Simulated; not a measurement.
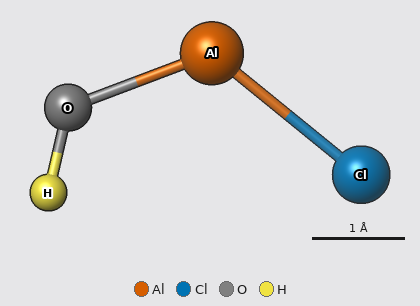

*The structure as given in the input (ball-and-stick view, seen on its broad side). Sticks mark near contacts.*

**Run report: AlHClO, single-point calculation**

AlHClO, multiplicity 2, computed with UKS B97M-V/def2-TZVPP.

The geometry comes from this level: PBE0-D4/def2-TZVP.

## Input
```yaml
crystal:
  periodic: [false, false, false]
  atoms:
    - {symbol: Al, position_ang: [0.224238, 0.354520, 1.096963]}
    - {symbol: Cl, position_ang: [0.373420, -1.302283, 2.404447]}
    - {symbol: O, position_ang: [0.274824, 1.930088, 1.708685]}
    - {symbol: H, position_ang: [0.368625, 2.135563, 2.639639]}
basis:
  gaussian: {orbitals: def2-TZVPP}
magnetization: {spin_polarized: true, initial_magnetization: 1}
hamiltonian: {xc: {name: B97M-V}}
```

Machine: 4 CPU threads, shared host.

Run as:
```bash
dft run in.yaml --threads 4 --pin off --events-out ev --progress --plain --max-ram 66560MiB --backend cpu
```

## Log
```
Functional definition: B97M-V
  name "B97M-V"
  cite "Mardirossian & Head-Gordon, J. Chem. Phys. 142, 074111 (2015) doi:10.1063/1.4907719"
  cite "Becke, J. Chem. Phys. 107, 8554 (1997) doi:10.1063/1.475007"
  cite "Vydrov & Van Voorhis, J. Chem. Phys. 133, 244103 (2010) doi:10.1063/1.3521275"
  # Of w^i u^j: cxij and so on, Table III.
  parameter cx00 = 1.000
  parameter cx01 = 1.308
  parameter cx02 = 1.901
  parameter cx10 = 0.416
  parameter cx11 = 3.070
  parameter css00 = 1.000
  parameter css02 = -1.855
  parameter css10 = -5.668
  parameter css32 = -20.497
  parameter css42 = -20.364
  parameter cos00 = 1.000
  parameter cos01 = 1.573
  parameter cos03 = -6.298
  parameter cos10 = 2.535
  parameter cos32 = -6.427
  parameter b = 6.0
  parameter c = 0.01
  gx(w, u) = cx00 + cx01*u + cx02*u^2 + (cx10 + cx11*u)*w
  gss(w, u) = css00 + css02*u^2 + css10*w + (css32*w^3 + css42*w^4)*u^2
  gos(w, u) = cos00 + cos01*u + cos03*u^3 + cos10*w + cos32*w^3*u^2
  exchange = spin_sum(e_x_unif_s*gx(b97_w, b97_u_x))
  correlation = spin_sum(e_c_pw_mod_same_spin*gss(b97_w, b97_u_same))
      + integral(e_c_pw_mod_opposite_spin*gos(b97_w_opposite, b97_u_opposite)) + vv10(b, c)
773 factors; their error is unknown
mean field evaluation 1: about -21174.1529 eV, gradient 4.5e1 eV
mean field evaluation 2: about -21094.4575 eV, gradient 1.2e2 eV
mean field evaluation 4: about -21180.8315 eV, gradient 8.5e0 eV
mean field evaluation 8: about -21181.1779 eV, gradient 1.6e-1 eV
mean field evaluation 16: about -21181.1661 eV, gradient 7.1e-5 eV
mean field -21181.16610552 eV, -778.3934972677 hartree, gradient 3.3e-5 eV, S^2 0.751461; 0 other end points of the search recorded, 0 dependent functions left out
reference -21181.16615486 eV, -778.3934990809 hartree; 20, 19 occupied and 109, 110 virtual orbitals, 773 factors
Total energy: -21181.16615486 eV, -778.3934990809 hartree
```

## Summary

- outcome: converged
- total energy: −21181.1662 eV
- ⟨S²⟩: 0.751
- SCF solution under orbital rotations: stable
- wall time: 2.9 s (CPU time 9.2 s)
- peak memory: 0.7 GiB

Hardware: 4 threads of AMD EPYC 7R13. The machine was shared with other jobs. The program was a development build.
